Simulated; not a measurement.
Run report: WHS$_{2}$, single-point calculation

The run: single-point calculation of WHS$_{2}$ (slab, 4 atoms in the cell). Method and program: DFT, PBE, dispersion d3bj, plane waves, PAW, PAW set soft_1, spin-polarised.

The structure derives from an entry of the Crystallography Open Database. Figures and captions count atoms from 1; the log counts them from 0 in places.

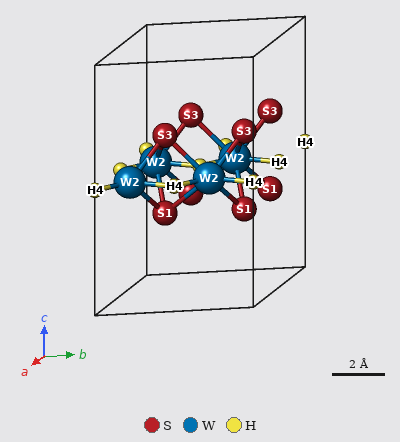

Fig. 1: The structure (ball-and-stick view of the 2 × 2 repeat of the cell, with the vacuum cut short, seen slightly off an axis; atoms are numbered from 1 in the order of the input). An atom can appear more than once, as a periodic image.

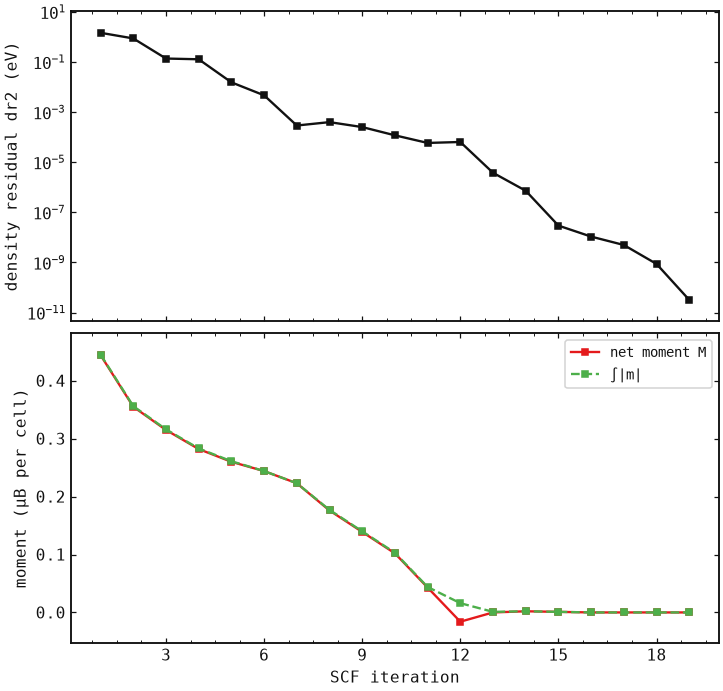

Fig. 2: Convergence of the self-consistent field: density residual dr2 and magnetic moment against the SCF iteration. The residual falls almost steadily, with no more than small rises. The net moment goes from 0.4 to 0.0 μB per cell, and ∫|m| falls to zero.

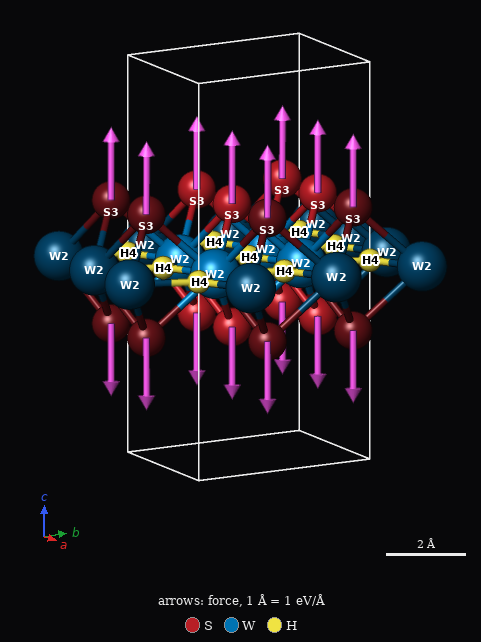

Fig. 3: Forces on the atoms as pink arrows (ball-and-stick view of the 2 × 2 repeat of the cell, with the vacuum cut short, seen slightly off an axis; neighbours outside the cell are drawn fainter; atoms are numbered from 1 in the order of the input); the smallest are left out. The largest act on S3 (1.88 eV/Å); S1 (1.87 eV/Å). The geometry is not a stationary point of this energy.

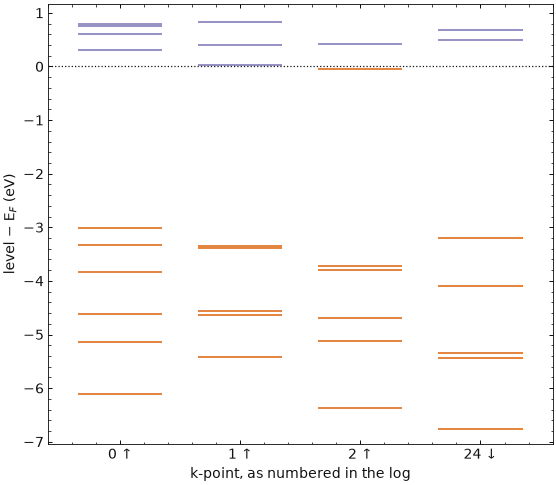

Fig. 4: Kohn–Sham levels near the Fermi level (dotted) at the few k-points that the log prints; levels within 0.02 eV of each other stand side by side. The system is metallic on the full mesh.

The input that produced these results follows, with the program's output.

The input:
```yaml
crystal:
  lattice:
    - [3.1595457497, 0.0, 0.0]
    - [-1.5797728749, 2.7362468836, 0.0]
    - [0.0, 0.0, 18.652128786]
  atoms:
    - { symbol: S, position: [0.3333333333, 0.6666666667, 0.2144527333] }
    - { symbol: W, position: [0.6666666667, 0.3333333333, 0.2989505582] }
    - { symbol: S, position: [0.3333333333, 0.6666666667, 0.3834483918] }
    - { symbol: H, position: [1.0, 1.0, 0.2993095835], spin: 1.0 }
kpoints:
  mp_grid: { grid: [9, 9, 1], shift: [0.5, 0.5, 0.0] }
hamiltonian:
  xc: pbe
  pseudopotentials: { kind: paw, paw: { folder: soft_1 } }
  dispersion: d3bj
scf:
  occupations: { method: gaussian, width: 0.05 }
  eigensolver: { kind: davidson }
output:
  forces: true
  eigenvalues: true
magnetization:
  spin_polarized: true
efield:
  axis: 3
  dipole_correction: true
  ramp_width: 0.04
```

Run as:
```bash
dft run input.yaml --threads 1 --pin off --max-ram 3072MiB --backend cpu --events-out ev --progress --plain --runs-dir out
```

What the program printed:
```
Warning: crystal.symmetry: narrowed to the stabiliser of the k-point mesh — unitary ops 6 → 2; excluded 4 operations that carry a point of the 9×9×1 mesh (shift [0.5, 0.5, 0]) off the mesh (the run samples exactly the mesh kpoints.mp_grid names, as under crystal.symmetry.detect: false, and its converged state has the mesh's symmetry, not the crystal's; ε∞, the Born charges and the force constants of a linear response (`dielectric:` by the response, `phonons.method: dfpt`) are averaged over those of the crystal's operations that the state keeps within a tolerance, where `mesh_tensors`, `unaveraged_element` or `gamma_mean_max_change_ev_ang2` stands beside them; a row that `dielectric.field_direction` solves alone is averaged likewise, with nothing beside; a Γ-centred mesh of equal divisions is mapped onto itself by every operation and keeps the whole group, as does a half-shifted one under kpoints.further_shifts: images)
Engine: dft, aarch64-unknown-linux-gnu
Pseudopotentials: kind: paw
Pseudopotential: S, paw, valence charge 6, recommended cutoff 420 eV (normal), [file]
Pseudopotential: W, paw, valence charge 14, recommended cutoff 420 eV (normal), [file]
Pseudopotential: H, paw, valence charge 1, recommended cutoff 420 eV (normal), [file]
Functional definition: PBE
  parameter kappa = 0.804
  parameter beta = 0.06672455060314922
  exchange = pbe_x(kappa = kappa, mu = beta*pi^2/3)
  correlation = pbe_c(beta = beta)
Crystal: 4 atoms, lattice volume = 161.253 Å³
Basis set: ecut = 420 eV, 3135 PW (Γ), exchange–correlation on 48×48×250 points (8 copies of the dense FFT grid, shifted against one another)
Bands: 18, of which v1, the nominal top of the filled ones, is band 14 counted from 1 (13 counted from 0)
Symmetry: 2 space group operations
k-points: 25 of 81 (time reversal used)
Non-local potential: S, projectors of the file, l = 0: 2, l = 1: 2, l = 2: 1
Non-local potential: W, projectors of the file, l = 0: 3, l = 1: 2, l = 2: 2, l = 3: 1
Non-local potential: H, projectors of the file, l = 0: 2, l = 1: 1
PAW form: soft (Blöchl's): semilocal exchange-correlation on the pseudo side does not see the compensation charge
PAW one-centre angular grid: S, 110 points (default); XC on 64 Gauss nodes
PAW one-centre angular grid: W, 590 points (default); XC on 64 Gauss nodes
PAW one-centre angular grid: H, 110 points (default); XC on 64 Gauss nodes
Initial density: superposition of atomic densities (neutral atoms: chi_scale 0, normalization atom)
Starting moments: Σ|m| = 1 μB on 1 of 4 sites
Initial wavefunctions: pseudopotential atomic-orbital guess
Functional: x = pbe(κ = 0.804, μ = 0.2195149727645171), c = pbe(β = 0.06672455060314922)
iter 1 solved again at ethr=5.50e-3 eV; its pass at ethr=1.00e-1 eV (dr2=1.48e0 eV) is discarded
SCF iter   1: F=—  HF=-12207.064979 eV  |F-HF|=—  |Δ(HF+E_count)|=         —  Δρ=2.34e-2 (↑1.28e-2 ↓2.34e-2)  dr2=1.47e0  dr2_m=2.04e-1  M=0.444 μB ∫|m|=0.445 μB  β_m=0.30  ethr=5.50e-3  p=0.000 e·Å  D=1.58e-6 V/Å  ΔV_dip=-0.00 eV  dr2_dipole=4.26e-8  V_vac-E_F(+/−)=5.17/5.17 eV  ⟨swp⟩=3.1  Hψ=4583  notcnv=0
efield: sawtooth ramp at fractional position 0.7790 (placed from the atoms, in the widest stretch of the axis that holds none; the zero of the levels goes with the place), width 0.0400; the density the first Hamiltonian is built on has a dipole p = 0.000 e·Å; the dipole correction subtracts the counter field D = 1.58e-6 V/Å, which shifts the + side's vacuum level by -0.00 eV against the − side's; the planar-averaged density in the ramp window peaks in size at 2.3e-6 e/Å³
preconditioner: auto → LDOS  [metal: Δε(μ)=0.043 eV  Ē_g=9.513 eV  σ=0.050 eV  W_gap=0.45  n_scr=12 (ndim 8)  ℏωp=12.7 eV  f_vac=0.632  D(μ)=2.51/eV (n_scr^D=8)]
spin=Collinear: LDOS preconditioning applied to the charge; magnetization (m = ρ↑ − ρ↓) channel mixes plain (no charge-response kernel on spin).
SCF iter   2: F=—  HF=-12207.250209 eV  |F-HF|=—  |Δ(HF+E_count)|=   1.85e-1  Δρ=1.95e-2 (↑9.01e-3 ↓1.95e-2)  dr2=8.76e-1  dr2_m=1.38e-1  M=0.355 μB ∫|m|=0.356 μB  β_m=0.30  ethr=5.45e-3  p=0.000 e·Å  D=3.37e-4 V/Å  ΔV_dip=-0.01 eV  dr2_dipole=8.24e-7  V_vac-E_F(+/−)=4.89/4.89 eV  ⟨swp⟩=2.6  Hψ=1855  notcnv=0  κ⁻¹=1.0e0(r=1)
SCF iter   3: F=—  HF=-12207.201592 eV  |F-HF|=—  |Δ(HF+E_count)|=   4.86e-2  Δρ=1.15e-2 (↑6.45e-3 ↓1.15e-2)  dr2=1.38e-1  dr2_m=9.26e-2  M=0.315 μB ∫|m|=0.316 μB  β_m=0.30  ethr=3.25e-3  p=0.001 e·Å  D=8.33e-4 V/Å  ΔV_dip=-0.02 eV  dr2_dipole=6.02e-6  V_vac-E_F(+/−)=4.23/4.25 eV  ⟨swp⟩=3.5  Hψ=2399  notcnv=0  κ⁻¹=1.6e-2(r=2)
SCF iter   4: F=—  HF=-12207.276851 eV  |F-HF|=—  |Δ(HF+E_count)|=   7.53e-2  Δρ=9.74e-3 (↑3.95e-3 ↓9.74e-3)  dr2=1.29e-1  dr2_m=5.32e-2  M=0.282 μB ∫|m|=0.283 μB  β_m=0.30  ethr=5.10e-4  p=0.000 e·Å  D=3.89e-4 V/Å  ΔV_dip=-0.01 eV  dr2_dipole=1.28e-6  V_vac-E_F(+/−)=4.36/4.37 eV  ⟨swp⟩=3.4  Hψ=2428  notcnv=0  defer=5  κ⁻¹=8.6e-3(r=3)
SCF iter   5: F=—  HF=-12207.283109 eV  |F-HF|=—  |Δ(HF+E_count)|=   6.26e-3  Δρ=5.56e-3 (↑4.29e-3 ↓5.56e-3)  dr2=1.55e-2  dr2_m=3.27e-2  M=0.260 μB ∫|m|=0.261 μB  β_m=0.30  ethr=4.78e-4  p=0.000 e·Å  D=2.96e-4 V/Å  ΔV_dip=-0.01 eV  dr2_dipole=5.70e-7  V_vac-E_F(+/−)=4.12/4.12 eV  ⟨swp⟩=3.1  Hψ=1987  notcnv=0  defer=4  κ⁻¹=2.0e-4(r=4)
SCF iter   6: F=—  HF=-12207.301943 eV  |F-HF|=—  |Δ(HF+E_count)|=   1.88e-2  Δρ=4.00e-3 (↑3.27e-3 ↓4.00e-3)  dr2=4.70e-3  dr2_m=1.87e-2  M=0.244 μB ∫|m|=0.244 μB  β_m=0.30  ethr=5.73e-5  p=0.000 e·Å  D=3.63e-4 V/Å  ΔV_dip=-0.01 eV  dr2_dipole=9.01e-7  V_vac-E_F(+/−)=4.06/4.07 eV  ⟨swp⟩=3.5  Hψ=2365  notcnv=0  κ⁻¹=1.1e-4(r=5)
iter 7 solved again at ethr=1.07e-6 eV; its pass at ethr=1.74e-5 eV (dr2=2.89e-4 eV) is discarded
SCF iter   7: F=—  HF=-12207.311934 eV  |F-HF|=—  |Δ(HF+E_count)|=   9.99e-3  Δρ=2.88e-3 (↑2.66e-3 ↓2.88e-3)  dr2=2.93e-4  dr2_m=1.13e-2  M=0.223 μB ∫|m|=0.223 μB  β_m=0.82  ethr=1.07e-6  p=0.000 e·Å  D=2.42e-4 V/Å  ΔV_dip=-0.00 eV  dr2_dipole=2.90e-7  V_vac-E_F(+/−)=4.06/4.07 eV  ⟨swp⟩=2.1  Hψ=3618  notcnv=0
Mixer restart at iter 7: flushing history
spin-set hold released at iteration 7 (site moments contracting): the magnetisation degrees of freedom join the quasi-Newton model from the next iteration; the mixer history was flushed
SCF iter   8: F=—  HF=-12207.324754 eV  |F-HF|=—  |Δ(HF+E_count)|=   1.28e-2  Δρ=1.23e-3 (↑9.93e-4 ↓1.23e-3)  dr2=4.00e-4  dr2_m=1.72e-3  M=0.176 μB ∫|m|=0.177 μB  β_m=0.39  ethr=1.07e-6  p=0.000 e·Å  D=2.29e-4 V/Å  ΔV_dip=-0.00 eV  dr2_dipole=2.29e-7  V_vac-E_F(+/−)=4.07/4.07 eV  ⟨swp⟩=4.6  Hψ=2571  notcnv=0
density mixer auto → msr1: a metal under ldos (density of states about μ 1.37 of a free-electron gas's, 12 screened modes)
SCF iter   9: F=—  HF=-12207.327264 eV  |F-HF|=—  |Δ(HF+E_count)|=   2.51e-3  Δρ=5.39e-4 (↑5.39e-4 ↓3.12e-4)  dr2=2.54e-4  dr2_m=2.25e-4  M=0.139 μB ∫|m|=0.140 μB  β_m=0.70  ethr=1.07e-6  p=0.000 e·Å  D=2.11e-4 V/Å  ΔV_dip=-0.00 eV  dr2_dipole=1.28e-7  V_vac-E_F(+/−)=4.07/4.07 eV  ⟨swp⟩=4.0  Hψ=2191  notcnv=0
SCF iter  10: F=—  HF=-12207.328039 eV  |F-HF|=—  |Δ(HF+E_count)|=   7.75e-4  Δρ=4.22e-4 (↑4.22e-4 ↓2.66e-4)  dr2=1.19e-4  dr2_m=1.62e-4  M=0.102 μB ∫|m|=0.103 μB  β_m=0.85  ethr=9.42e-7  p=0.000 e·Å  D=1.79e-4 V/Å  ΔV_dip=-0.00 eV  dr2_dipole=2.58e-8  V_vac-E_F(+/−)=4.08/4.08 eV  ⟨swp⟩=3.2  Hψ=1902  notcnv=0
SCF iter  11: F=—  HF=-12207.328555 eV  |F-HF|=—  |Δ(HF+E_count)|=   5.16e-4  Δρ=2.14e-4 (↑2.14e-4 ↓1.64e-4)  dr2=5.91e-5  dr2_m=4.85e-5  M=0.043 μB ∫|m|=0.044 μB  β_m=0.92  ethr=4.42e-7  p=0.000 e·Å  D=1.52e-4 V/Å  ΔV_dip=-0.00 eV  dr2_dipole=8.05e-10  V_vac-E_F(+/−)=4.09/4.09 eV  ⟨swp⟩=4.0  Hψ=2372  notcnv=0
SCF iter  12: F=—  HF=-12207.328703 eV  |F-HF|=—  |Δ(HF+E_count)|=   1.48e-4  Δρ=1.55e-4 (↑1.55e-4 ↓1.23e-4)  dr2=6.45e-5  dr2_m=1.32e-5  M=-0.016 μB ∫|m|=0.016 μB  β_m=0.87  ethr=2.19e-7  p=0.000 e·Å  D=1.25e-4 V/Å  ΔV_dip=-0.00 eV  dr2_dipole=1.88e-8  V_vac-E_F(+/−)=4.10/4.10 eV  ⟨swp⟩=4.3  Hψ=2591  notcnv=0
SCF iter  13: F=—  HF=-12207.328721 eV  |F-HF|=—  |Δ(HF+E_count)|=   1.79e-5  Δρ=4.56e-5 (↑2.21e-5 ↓4.56e-5)  dr2=3.81e-6  dr2_m=7.13e-7  M=0.000 μB ∫|m|=0.001 μB  β_m=0.93  ethr=2.19e-7  p=0.000 e·Å  D=1.44e-4 V/Å  ΔV_dip=-0.00 eV  dr2_dipole=3.34e-9  V_vac-E_F(+/−)=4.09/4.09 eV  ⟨swp⟩=3.3  Hψ=1954  notcnv=0
SCF iter  14: F=—  HF=-12207.328722 eV  |F-HF|=—  |Δ(HF+E_count)|=   7.07e-7  Δρ=1.46e-5 (↑1.07e-5 ↓1.46e-5)  dr2=7.30e-7  dr2_m=1.42e-7  M=0.002 μB ∫|m|=0.002 μB  β_m=0.91  ethr=1.41e-8  p=0.000 e·Å  D=1.50e-4 V/Å  ΔV_dip=-0.00 eV  dr2_dipole=1.73e-10  V_vac-E_F(+/−)=4.09/4.09 eV  ⟨swp⟩=3.1  Hψ=1932  notcnv=0
SCF iter  15: F=—  HF=-12207.328722 eV  |F-HF|=—  |Δ(HF+E_count)|=   4.66e-7  Δρ=3.94e-6 (↑3.42e-6 ↓3.94e-6)  dr2=2.97e-8  dr2_m=1.40e-8  M=0.001 μB ∫|m|=0.001 μB  β_m=0.89  ethr=2.70e-9  p=0.000 e·Å  D=1.53e-4 V/Å  ΔV_dip=-0.00 eV  dr2_dipole=2.74e-11  V_vac-E_F(+/−)=4.09/4.09 eV  ⟨swp⟩=3.3  Hψ=2077  notcnv=0
SCF iter  16: F=—  HF=-12207.328722 eV  |F-HF|=—  |Δ(HF+E_count)|=   4.55e-8  Δρ=1.36e-6 (↑1.36e-6 ↓1.14e-6)  dr2=1.08e-8  dr2_m=4.46e-10  M=-0.000 μB ∫|m|=0.000 μB  β_m=0.89  ethr=1.10e-10  p=0.000 e·Å  D=1.53e-4 V/Å  ΔV_dip=-0.00 eV  dr2_dipole=1.99e-12  V_vac-E_F(+/−)=4.09/4.09 eV  ⟨swp⟩=4.1  Hψ=2468  notcnv=0
SCF iter  17: F=—  HF=-12207.328722 eV  |F-HF|=—  |Δ(HF+E_count)|=   3.86e-9  Δρ=1.02e-6 (↑1.02e-6 ↓6.59e-7)  dr2=5.00e-9  dr2_m=2.62e-10  M=-0.000 μB ∫|m|=0.000 μB  β_m=0.78  ethr=4.01e-11  p=0.000 e·Å  D=1.54e-4 V/Å  ΔV_dip=-0.00 eV  dr2_dipole=9.84e-13  V_vac-E_F(+/−)=4.09/4.09 eV  ⟨swp⟩=2.2  Hψ=1595  notcnv=0
SCF iter  18: F=—  HF=-12207.328722 eV  |F-HF|=—  |Δ(HF+E_count)|=   2.27e-9  Δρ=3.99e-7 (↑3.99e-7 ↓2.32e-7)  dr2=8.77e-10  dr2_m=4.09e-11  M=-0.000 μB ∫|m|=0.000 μB  β_m=0.75  ethr=1.85e-11  p=0.000 e·Å  D=1.54e-4 V/Å  ΔV_dip=-0.00 eV  dr2_dipole=2.96e-14  V_vac-E_F(+/−)=4.09/4.09 eV  ⟨swp⟩=2.5  Hψ=1625  notcnv=0
SCF iter  19: F=-12207.328722 eV  HF=-12207.328722 eV  |F-HF|=4.73e-11  |Δ(HF+E_count)|=  1.76e-10  Δρ=6.82e-8 (↑6.10e-8 ↓6.82e-8)  dr2=3.22e-11  dr2_m=5.15e-13  M=0.000 μB ∫|m|=0.000 μB  ethr=3.25e-12  p=0.000 e·Å  D=1.54e-4 V/Å  ΔV_dip=-0.00 eV  dr2_dipole=3.03e-16  V_vac-E_F(+/−)=4.09/4.09 eV  ⟨swp⟩=3.1  Hψ=1824  notcnv=0
SCF 1 converged in 19 iterations: F = -12207.328722 eV  dr2 = 3.22e-11
  greatest PAW one-centre occupation: 0.999 electrons in one spin orbital (limit 2), on the W atom at site 1 (counted from 0), in its partial waves of l = 0
WARN: the starting moments were not kept: the SCF closed with an absolute magnetisation of 3.0e-6 μB, where they sum to 1 μB in size (1 site). That is at most 0.1 of that sum. Measured as dr2_m measures the in/out step, that magnetisation stands 1.7e-12 eV from none, at or under the dr2_threshold of 1.0e-7 eV: it is no larger than a step whose dr2_m would equal this threshold. The system may hold no moment; this SCF shows only that its start led to no more than that. To try another start: raise the starting moments (crystal.atoms[].spin, magnetization.per_species, magnetization.initial_magnetization, or on a non-collinear deck that types none of these the spinor_matrix: blocks that start its atoms; where the total moment is fixed, keep their sum and leave initial_magnetization as it is; typed ones take the place of any that the run laid by itself, positive ones on a crystal's lanthanoids without a Hubbard term where scf.initial_density.shell_occupations: [] is typed) or, if the notice of its spin-set hold's release reads "site moments contracting" or "site moments show no strong build", lengthen the hold (scf.mixing.spin_hold: { on: { confirm: 4 } }). Each may lead to a state that holds a moment. A second SCF, from the converged charge density, with the starting moments and any scf.initial_density.shell_occupations laid on it anew, would have followed, and was not run: the deck does not ask for one (magnetization.retry_lost_moments is false, the default). To let it run, set magnetization.retry_lost_moments: true and run the deck again, where that key's refused combinations let it; where memory then withholds it, that run's warning says so.
SCF converged after 19 iterations
Magnetization: 0.0000 μB (13.5000 up, 13.5000 down)
Absolute magnetization: 0.0000 μB (∫|ρ↑−ρ↓|, with the PAW one-centre terms)
Spin contamination: 0.0000 ħ² per cell (⟨S²⟩ above its minimum at these occupations)
Per-site moments (μB) at R_I (Å): [(2.706928584761581e-7, 0.9944206521410758), (8.181544532008128e-7, 0.752472963318417), (2.542595883970532e-7, 0.9926169489072016), (1.0255594858138542e-7, 0.752472963318417)]
Free energy (F): -12207.328722 eV
Harris-Foulkes:  -12207.328722 eV  (|F-HF|=4.73e-11)
Internal energy: -12207.325340 eV  (E = F + TS)
E sigma→0 (E₀):  -12207.327031 eV
Entropy (-TS):   -0.003383 eV (-0.846 meV/atom)
Fermi energy:    1.635392 eV
Dipole field:    D = 0.000154 V/Å  (p = 0.000137 e·Å, saw-weighted, corrected)
Work function:   Φ+ = 4.0910 eV   Φ− = 4.0940 eV
Levels:          The Fermi level and band energies are counted from a zero that moves with the ramp; work functions are not
--- Per-component energies (eV) ---
  E_band       = -491.244965
  E_kinetic    = 657.041587
  E_local      = -15534.541445  (includes V_loc(G=0)·N_el)
  E_nonlocal   = 45.083909
  E_hartree    = 7468.380161
  E_xc         = -457.703195
  E_vxc        = -412.738376  (∫ρ·V_xc dr)
  E_paw        = -9795.963165  (= ΣΔE_a)
  E_vpaw       = -182.849548  (= ΣTr[D̂ρ^β])
  E_aug_tail   = -0.000879  (compensation charges beyond the density's cutoff)
  E_efield     = 0.000000  (sawtooth field / dipole correction)
  E_vefield    = -0.000001  (∫n·V_field dr)
  E_ewald      = 5411.459108
  E_disp       = -1.081420  (pairwise vdW)
  E_smearing   = -0.003383  (= −TS)
  E_closure    = 0.000000  (closes the sum)
  Σ components = -12207.328722   (vs F -12207.328722, Δ=0.00e0)
--- Forces (eV/Å), atoms counted from 1 ---
  atom   1  S     -0.01729820     0.00998712    -1.87109222
  atom   2  W      0.02187929    -0.01263202     0.00077170
  atom   3  S     -0.01747268     0.01008786     1.88315489
  atom   4  H      0.01288660    -0.00744008    -0.01283520
  max |Σ_I F_I| component: 4.98e-6 eV/Å
--- Band table (eV; the first three rows and the last of 50) ---
  k-point 0 ↑: bands = ["-74.2050", "-38.4747", "-38.4383", "-38.4242", "-15.4584", "-13.4395", "-8.4663", "-4.4801", "-3.5068", "-2.9790", "-2.2024", "-1.6863", "-1.3806", "1.9380", "2.2355", "2.3936", "2.4316", "2.8580"]
  k-point 1 ↑: bands = ["-74.1995", "-38.5828", "-38.4521", "-38.4200", "-14.8763", "-13.2674", "-8.0952", "-5.6153", "-3.7822", "-2.9958", "-2.9232", "-1.7477", "-1.7044", "1.6689", "2.0419", "2.4654", "3.5779", "3.9592"]
  k-point 2 ↑: bands = ["-74.1924", "-38.7212", "-38.4878", "-38.3960", "-14.0163", "-13.0154", "-8.1731", "-5.7092", "-4.7372", "-3.4795", "-3.0483", "-2.1635", "-2.0853", "1.5961", "2.0577", "3.0420", "4.1625", "5.4819"]
  k-point 24 ↓: bands = ["-74.1857", "-38.8396", "-38.5293", "-38.3734", "-13.0154", "-12.7430", "-8.8550", "-5.6243", "-5.1365", "-3.7964", "-3.7155", "-2.4554", "-1.5634", "2.1331", "2.3209", "3.5110", "4.2814", "4.4656"]
```

Results in brief:

- outcome: converged
- electrons treated: 27
- free energy: −12207.3287 eV
- Fermi energy: 1.635 eV
- gap on the k-point mesh: none (metallic)
- net moment of the cell: 0.00 μB
- integrated absolute moment: 0.00 μB
- largest force (length of the vector): 1.883 eV/Å
- hardware: 1 thread of Arm Neoverse V1, 24 GiB of memory available, shared host
- wall time: 33 s
- peak memory: 0.37 GiB

Settings chosen away from the usual ones: scf.eigensolver.kind set to davidson; kpoints.mp_grid.shift set to [0.5, 0.5, 0.0]; basis.ecutwfc removed. The program warns: some starting moments were not kept; the k-point mesh lowers the symmetry that the run can use. Spin–orbit coupling is left out, which matters for W.
